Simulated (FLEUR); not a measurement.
## Magnetic state of Mn3GeC from several starts

Aim: find out whether Mn3GeC carries moments, and which collinear order costs least.

Main program and level: FLEUR MaX-R8.1; PBE; all-electron FLAPW, Dirac cores, scalar-relativistic bands.

## (1) Starting point

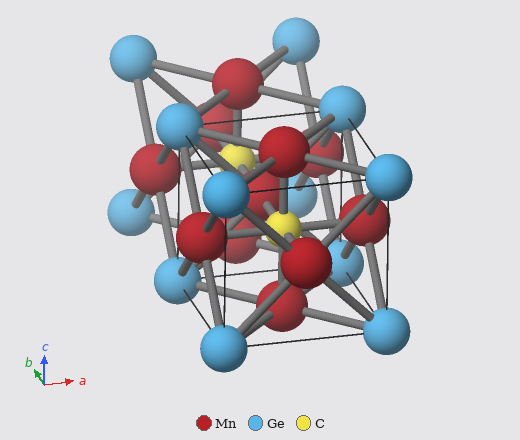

The cell as given, slightly off an axis (manganese red, germanium blue, carbon yellow). 1×2×1 cells are drawn. Some periodic images of atoms are drawn too.

Structure file:

```xyz
5
Lattice="3.7934 0.0000 0.0000 0.0000 3.7934 0.0000 0.0000 0.0000 3.7934" Properties=species:S:1:pos:R:3 pbc="T T T"
Mn    1.8967    0.0000    1.8967
Mn    0.0000    1.8967    1.8967
Mn    1.8967    1.8967    0.0000
Ge    0.0000    0.0000    0.0000
C     1.8967    1.8967    1.8967
```

The cell comes from a database of computed structures and need not be the stable phase.

## (2) Start 1: ferro +++

The parallel start is the test of whether parallel moments hold.

inpgen writes inp.xml from crystal.txt; cutoffs, mixing, functional, smearing and local orbitals are then set in the file. The k list default-1 (kpts.xml, not shown) is a Γ-centred 8×8×8 mesh; where the ranks do not divide the number of points, some are split in two of half the weight.

Contents of inp.xml:

```
<?xml version="1.0" encoding="UTF-8" standalone="no"?>
<fleurInput fleurInputVersion="0.39">
   <comment>
      Mn3GeC
   </comment>
   <calculationSetup>
      <cutoffs Kmax="4.4" Gmax="13.2" GmaxXC="13.2" numbands="0"/>
      <scfLoop itmax="90" minDistance="0.00002" maxIterBroyd="15" imix="Anderson" alpha="0.05" precondParam="0.0" spinf="2.0" sdNocoIR="T"/>
      <coreElectrons ctail="T" frcor="F" kcrel="0" coretail_lmax="0"/>
      <xcFunctional name="pbe" relativisticCorrections="F"/>
      <magnetism jspins="2"/>
      <soc l_soc="F" theta="0.0" phi="0.0" spav="F"/>
      <expertModes spex="0" secvar="F"/>
      <geometryOptimization l_f="F" forcealpha="1.0" forcemix="BFGS" epsdisp="0.00001" epsforce="0.00001"/>
      <ldaU l_linMix="F" mixParam="0.05" spinf="1.0"/>
   </calculationSetup>
   <cell>
      <bzIntegration valenceElectrons="63.0" mode="hist" fermiSmearingEnergy="0.00293995">
         <kPointListSelection listName="default-1"/>
         <xi:include xmlns:xi="http://www.w3.org/2001/XInclude" href="kpts.xml"> </xi:include>
      </bzIntegration>
      <xi:include xmlns:xi="http://www.w3.org/2001/XInclude" href="sym.xml"> </xi:include>
      <bulkLattice scale="1.0">
         <bravaisMatrix>
            <row-1>    7.1684152714649052     0.0000000000000000     0.0000000000000000</row-1>
            <row-2>    0.0000000000000000     7.1684152714649052     0.0000000000000000</row-2>
            <row-3>    0.0000000000000000     0.0000000000000000     7.1684152714649052</row-3>
         </bravaisMatrix>
      </bulkLattice>
   </cell>
   <atomSpecies>
      <species name="Manganese 3.502" element="Mn" atomicNumber="25">
         <mtSphere radius="2.23" gridPoints="737" logIncrement="0.016"/>
         <atomicCutoffs lmax="8" lnonsphr="6"/>
         <electronConfig flipSpins="F">
            <coreConfig>(1s1/2) (2s1/2) (2p1/2) (2p3/2)</coreConfig>
            <valenceConfig>(3s1/2) (3p1/2) (3p3/2) (4s1/2) (3d3/2) (3d5/2)</valenceConfig>
            <stateOccupation state="(3d3/2)" spinUp="1.251" spinDown="0.749"/>
            <stateOccupation state="(3d5/2)" spinUp="3.0" spinDown="0.0"/>
         </electronConfig>
         <energyParameters s="4" p="4" d="3" f="4"/>
         <lo type="SCLO" l="0" n="3" eDeriv="0"/>
         <lo type="SCLO" l="1" n="3" eDeriv="0"/>
      </species>
      <species name="Germanium (Ge)" element="Ge" atomicNumber="32">
         <mtSphere radius="2.71" gridPoints="895" logIncrement="0.014"/>
         <atomicCutoffs lmax="10" lnonsphr="8"/>
         <electronConfig flipSpins="F">
            <coreConfig>(1s1/2) (2s1/2) (2p1/2) (2p3/2) (3s1/2) (3p1/2) (3p3/2)</coreConfig>
            <valenceConfig>(4s1/2) (3d3/2) (3d5/2) (4p1/2) (4p3/2)</valenceConfig>
            <stateOccupation state="(4p1/2)" spinUp="0.333333" spinDown="0.333333"/>
            <stateOccupation state="(4p3/2)" spinUp="0.666667" spinDown="0.666667"/>
         </electronConfig>
         <energyParameters s="4" p="4" d="3" f="4"/>
      </species>
      <species name="Carbon (C)" element="C" atomicNumber="6">
         <mtSphere radius="1.26" gridPoints="417" logIncrement="0.024"/>
         <atomicCutoffs lmax="6" lnonsphr="4"/>
         <electronConfig flipSpins="F">
            <coreConfig>(1s1/2)</coreConfig>
            <valenceConfig>(2s1/2) (2p1/2) (2p3/2)</valenceConfig>
            <stateOccupation state="(2p1/2)" spinUp="0.333333" spinDown="0.333333"/>
            <stateOccupation state="(2p3/2)" spinUp="0.666667" spinDown="0.666667"/>
         </electronConfig>
         <energyParameters s="2" p="2" d="3" f="4"/>
      </species>
   </atomSpecies>
   <atomGroups>
      <atomGroup species="Manganese 3.502">
         <relPos label="                   1">1.000/2.000 .0000000000 1.000/2.000</relPos>
         <relPos label="                   2">.0000000000 1.000/2.000 1.000/2.000</relPos>
         <relPos label="                   3">1.000/2.000 1.000/2.000 .0000000000</relPos>
         <force calculate="T" relaxXYZ="TTT"/>
      </atomGroup>
      <atomGroup species="Germanium (Ge)">
         <relPos label="                   4">.0000000000 .0000000000 .0000000000</relPos>
         <force calculate="T" relaxXYZ="TTT"/>
      </atomGroup>
      <atomGroup species="Carbon (C)">
         <relPos label="                   5">1.000/2.000 1.000/2.000 1.000/2.000</relPos>
         <force calculate="T" relaxXYZ="TTT"/>
      </atomGroup>
   </atomGroups>
   <output dos="F" band="F" slice="F">
      <bandDOS minEnergy="-.5*Htr" maxEnergy="0.5*Htr" sigma="0.015" storeEVData="T"/>
      <plotting iplot="0" polar="F">
         <plot TwoD="T" vec1="  1.0  0.0  0.0" vec2="  0.0  1.0  0.0" vec3="  0.0  0.0  1.0" zero="  0.0  0.0  0.0" file="plot"/>
      </plotting>
      <moessbauerParams electricFieldGradient="F" isomerShift="F" coreHyperfine="F" valenceHyperfine="F"/>
   </output>
</fleurInput>
```

Contents of crystal.txt:

```
Mn3GeC
&input film=F cartesian=F /
3.79336200000  0.00000000000  0.00000000000
0.00000000000  3.79336200000  0.00000000000
0.00000000000  0.00000000000  3.79336200000
1.8897261246
1.0 1.0 1.0

5
25 0.50000000000  0.00000000000  0.50000000000 : 3.502
25 0.00000000000  0.50000000000  0.50000000000 : 3.502
25 0.50000000000  0.50000000000  0.00000000000 : 3.502
32 0.00000000000  0.00000000000  0.00000000000
6 0.50000000000  0.50000000000  0.50000000000

&kpt div1=8 div2=8 div3=8 gamma=T /
```

Command:

```console
$ OMP_NUM_THREADS=1 inpgen -f crystal.txt > inpgen.log  # inp.xml is then edited as shown
$ OMP_NUM_THREADS=1 mpirun -n 4 fleur_MPI > fleur.log
```

The program printed:

```text
Welcome to FLEUR        (www.flapw.de)
      MaX-Release 8.1          (www.max-centre.eu)

 ========== k-point set info ==========
 Selected k-point list: default-1
 k-point list type: mesh
 0 x 0 x 0
 Number of k points: 36

 ------------Calculation Setup---------------------------
 Number of MPI-tasks      :            4
 Number of PE/node        :            4
 Number of OMP-threads    :            1
 k-points in parallel     :            4
 pe's per k-point         :            1
 No of k-point loops      :            9
 Eigenvalue solver        :       lapack
 Number of basis functions:          582
 Approximate size of matrices (H+S) per k-point:         0.005 GB
 --------------------------------------------------------
Nuclear radius smaller than smallest radial mesh point for atom type 3 -- skipping its core isomer shift
 Iteration:     1   Distance:      24.80137940 me/bohr^3
Nuclear radius smaller than smallest radial mesh point for atom type 3 -- skipping its core isomer shift
 Iteration:     2   Distance:      21.03991747 me/bohr^3
Nuclear radius smaller than smallest radial mesh point for atom type 3 -- skipping its core isomer shift
 Iteration:     3   Distance:      14.53416664 me/bohr^3
Nuclear radius smaller than smallest radial mesh point for atom type 3 -- skipping its core isomer shift
 Iteration:     4   Distance:      14.53218251 me/bohr^3
Nuclear radius smaller than smallest radial mesh point for atom type 3 -- skipping its core isomer shift
 Iteration:     5   Distance:      14.78680513 me/bohr^3
Nuclear radius smaller than smallest radial mesh point for atom type 3 -- skipping its core isomer shift
 Iteration:     6   Distance:      16.90261229 me/bohr^3
Nuclear radius smaller than smallest radial mesh point for atom type 3 -- skipping its core isomer shift
 Iteration:     7   Distance:      11.26392759 me/bohr^3
Nuclear radius smaller than smallest radial mesh point for atom type 3 -- skipping its core isomer shift
 Iteration:     8   Distance:      10.13084750 me/bohr^3
Nuclear radius smaller than smallest radial mesh point for atom type 3 -- skipping its core isomer shift
 Iteration:     9   Distance:       8.29332940 me/bohr^3
Nuclear radius smaller than smallest radial mesh point for atom type 3 -- skipping its core isomer shift
 Iteration:    10   Distance:       6.55123095 me/bohr^3
Nuclear radius smaller than smallest radial mesh point for atom type 3 -- skipping its core isomer shift
[... 18 iterations left out ...]
 Iteration:    29   Distance:       0.00115872 me/bohr^3
Nuclear radius smaller than smallest radial mesh point for atom type 3 -- skipping its core isomer shift
 Iteration:    30   Distance:       0.00112033 me/bohr^3
Nuclear radius smaller than smallest radial mesh point for atom type 3 -- skipping its core isomer shift
 Iteration:    31   Distance:       0.00080257 me/bohr^3
Nuclear radius smaller than smallest radial mesh point for atom type 3 -- skipping its core isomer shift
 Iteration:    32   Distance:       0.00060541 me/bohr^3
Nuclear radius smaller than smallest radial mesh point for atom type 3 -- skipping its core isomer shift
 Iteration:    33   Distance:       0.00019998 me/bohr^3
Nuclear radius smaller than smallest radial mesh point for atom type 3 -- skipping its core isomer shift
 Iteration:    34   Distance:       0.00012268 me/bohr^3
Nuclear radius smaller than smallest radial mesh point for atom type 3 -- skipping its core isomer shift
 Iteration:    35   Distance:       0.00007078 me/bohr^3
Nuclear radius smaller than smallest radial mesh point for atom type 3 -- skipping its core isomer shift
 Iteration:    36   Distance:       0.00009107 me/bohr^3
Nuclear radius smaller than smallest radial mesh point for atom type 3 -- skipping its core isomer shift
 Iteration:    37   Distance:       0.00005336 me/bohr^3
Nuclear radius smaller than smallest radial mesh point for atom type 3 -- skipping its core isomer shift
 Iteration:    38   Distance:       0.00000902 me/bohr^3

 ********************************************************************
 Run finished successfully
 Stop message:
   all done
 ********************************************************************

--- out.xml (last complete iteration) ---
<iteration numberForCurrentRun="   38" overallNumber="   38">
         [... left out ...]
         <bandgap value="0.0001208931" units="eV"/>
         <sumValenceSingleParticleEnergies value="-30.8981034609" units="Htr"/>
         <FermiEnergy value="0.5063454673" units="Htr"/>
         <valenceDensity>
            <mtCharges spin="1">
               <mtCharge atomType="1" total="7.4452104" s="1.1381170" p="3.1764898" d="3.1053715" f="0.0194013"/>
               <mtCharge atomType="2" total="6.6850428" s="0.6774046" p="0.8770897" d="5.0729509" f="0.0410620"/>
               <mtCharge atomType="3" total="0.8496084" s="0.3027063" p="0.5368020" d="0.0091939" f="0.0008065"/>
            </mtCharges>
            <mtCharges spin="2">
               <mtCharge atomType="1" total="6.3809839" s="1.1352722" p="3.1756844" d="2.0428864" f="0.0210005"/>
               <mtCharge atomType="2" total="6.8214886" s="0.6943955" p="1.0273649" d="5.0575055" f="0.0314686"/>
               <mtCharge atomType="3" total="0.9180107" s="0.3102573" p="0.5986868" d="0.0082748" f="0.0007196"/>
            </mtCharges>
            <spinDependentCharge spin="1" total="32.9983566" interstitial="3.1280741" mtSpheres="29.8702825"/>
            <spinDependentCharge spin="2" total="30.0016434" interstitial="3.1191926" mtSpheres="26.8824508"/>
            <totalCharge value="63.0000000000"/>
         </valenceDensity>
         [... left out ...]
         <allElectronCharges>
            <spinDependentCharge spin="1" total="57.9983566" interstitial="3.1282844" mtSpheres="54.8700722"/>
            <spinDependentCharge spin="2" total="55.0016434" interstitial="3.1194040" mtSpheres="51.8822394"/>
            <totalCharge value="112.9999999884"/>
         </allElectronCharges>
         <magneticMomentsInMTSpheres units="muBohr">
            <globalMagMoment atomType="1" vec="0.00000   0.00000   1.06423"/>
            <localMagMoment atomType="1" vec="0.00000   0.00000   1.06423"/>
            <globalMagMoment atomType="2" vec="0.00000   0.00000  -0.13645"/>
            <localMagMoment atomType="2" vec="0.00000   0.00000  -0.13645"/>
            <globalMagMoment atomType="3" vec="0.00000   0.00000  -0.06840"/>
            <localMagMoment atomType="3" vec="0.00000   0.00000  -0.06840"/>
         </magneticMomentsInMTSpheres>
         <moessbauerParams unitsHFF="kG" unitsIS="e/bohr^3" unitsEFG="Htr/bohr^2">
         </moessbauerParams>
         <totalEnergy value="    -5613.1427565758" units="Htr">
            <sumOfEigenvalues value="    -3221.6635284486">
               <coreElectrons value="-3190.7654249877"/>
               <valenceElectrons value="-30.8981034609"/>
            </sumOfEigenvalues>
            <densityCoulombPotentialIntegral value="-8608.5332664297"/>
            <densityEffectivePotentialIntegral value="-8923.0183349493"/>
            <chargeDenXCDenIntegral value="-242.2244086557"/>
            <FockExchangeEnergyValence value="0.0000000000"/>
            <FockExchangeEnergyCore value="0.0000000000"/>
            <atomTypeDependentContributions atomType="1">
               <electronNucleiInteractionDifferentMTs value="4143.7604598513"/>
               <MadelungTerm value="-34.9063765911"/>
            </atomTypeDependentContributions>
            <atomTypeDependentContributions atomType="2">
               <electronNucleiInteractionDifferentMTs value="2532.4460118347"/>
               <MadelungTerm value="-10.6422863842"/>
            </atomTypeDependentContributions>
            <atomTypeDependentContributions atomType="3">
               <electronNucleiInteractionDifferentMTs value="40.9573488971"/>
               <MadelungTerm value="-5.2940376475"/>
            </atomTypeDependentContributions>
            <tkbTimesEntropy value="0.0026818958"/>
            <freeEnergy value="-5613.1454384716"/>
            <extrapolationTo0K value="-5613.1440975237"/>
         </totalEnergy>
         <densityConvergence units="me/bohr^3">
            <chargeDensity spin="1" distance="0.0000042189"/>
            <chargeDensity spin="2" distance="0.0000072340"/>
            <overallChargeDensity distance="0.0000076758"/>
            <spinDensity distance="0.0000090189"/>
         </densityConvergence>
      </iteration>
```

It took 66 s on 4 MPI ranks of Intel Xeon 6975P-C (Granite Rapids), shared host; peak memory 0.33 GiB.

Spin moment in the muffin-tin sphere by atom:

```tsv
atom	spin moment in the muffin-tin sphere (μB)
Mn1	1.06
Mn2	1.06
Mn3	1.06
Ge4	-0.14
C5	-0.07
```

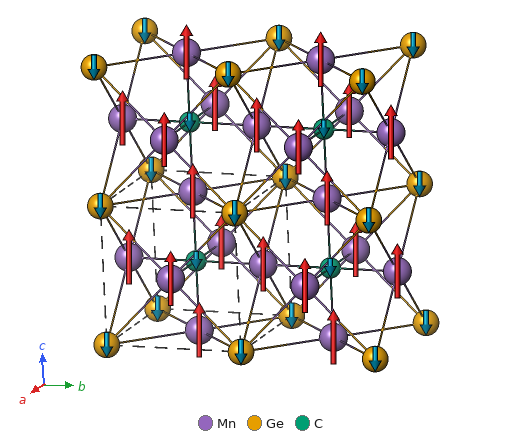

Spin moment in the muffin-tin sphere as arrows, the longest 1.06 μB. Up and down stand for the sign. Arrows give size and sign along the axis of quantisation, drawn up and down the page. Each arrow also spans its atom, so small moments look longer than they are. The two directions have two colours. 1×2×2 cells are drawn. Some periodic images of atoms are drawn too.

Numbers from this step:

- free energy: -152741.4686 eV
- program's band gap on this mesh (in a metal only a level spacing): 1.21e-4 eV
- magnetization: 2.997 μB
- final state: ferromagnetic, with opposed induced moments

After 38 cycles the largest moment stands at 1.06 μB.

[end of part 1 of 2]

[Logs and program files are shortened in this print: banners, set-up blocks, solver, clock and traceback lines can be left out without a mark of their own.]

[Logs are printed without paths, hosts, clocks, repeated set-up lines and the standing remarks that a program may print on its own settings, such as how far it seeks lower states.]

[Hosts, paths, dates, database ids (printed as entryN), source tags and the programs' standing remarks are cut or masked in the printed files.]

[Where a cell is said to come from a database of computed structures, the database is the Materials Project.]
